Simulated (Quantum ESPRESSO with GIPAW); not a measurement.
# Parts of the ¹³C shielding in C₆H₁₂N₃PS

C₆H₁₂N₃PS, trigonal, space group R3m (No. 160). The magnetic shielding tensors come from a GIPAW calculation (PBEsol, Quantum ESPRESSO), after the atoms had been relaxed in the given cell. The method adds up four parts: the currents of the core electrons, of the valence electrons as smooth waves, and two corrections for what these waves miss close to the nucleus, one diamagnetic and one paramagnetic.

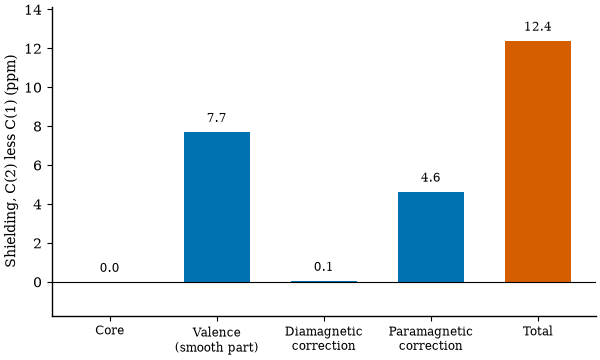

```
site                                neighbours   core  valence  diamagnetic corr. paramagnetic corr. shielding (ppm)
C(1)         two N and two H at 1.11 to 1.47 Å  200.0    −34.4                4.6               −79.8             90.4
C(2)  one N, two H and one P at 1.10 to 1.84 Å  200.0    −26.6                4.6               −75.2            102.8
```

C(2) is shielded by 12.4 ppm more than C(1). Most of this, 7.7 ppm, comes from the smooth valence part. The core part is that of the free atom and so the same on both.

Measured cost of this study's runs, whether or not they are used above (PBEsol, PH12C6SN3, 23 atoms, k-mesh 3×3×3, cutoff 55 Ry), all on 4 MPI ranks of Arm Neoverse V1, shared host:

| program | run | wall time |
| --- | --- | --- |
| Quantum ESPRESSO's pw.x | SCF | 44 s |
| Quantum ESPRESSO's gipaw.x | NMR shieldings | 5.5 min |

Each time is that of one step. Some steps read the files of earlier runs, which need not all be listed here.

[This study's Quantum ESPRESSO runs used a patched development version (8.0dev).]
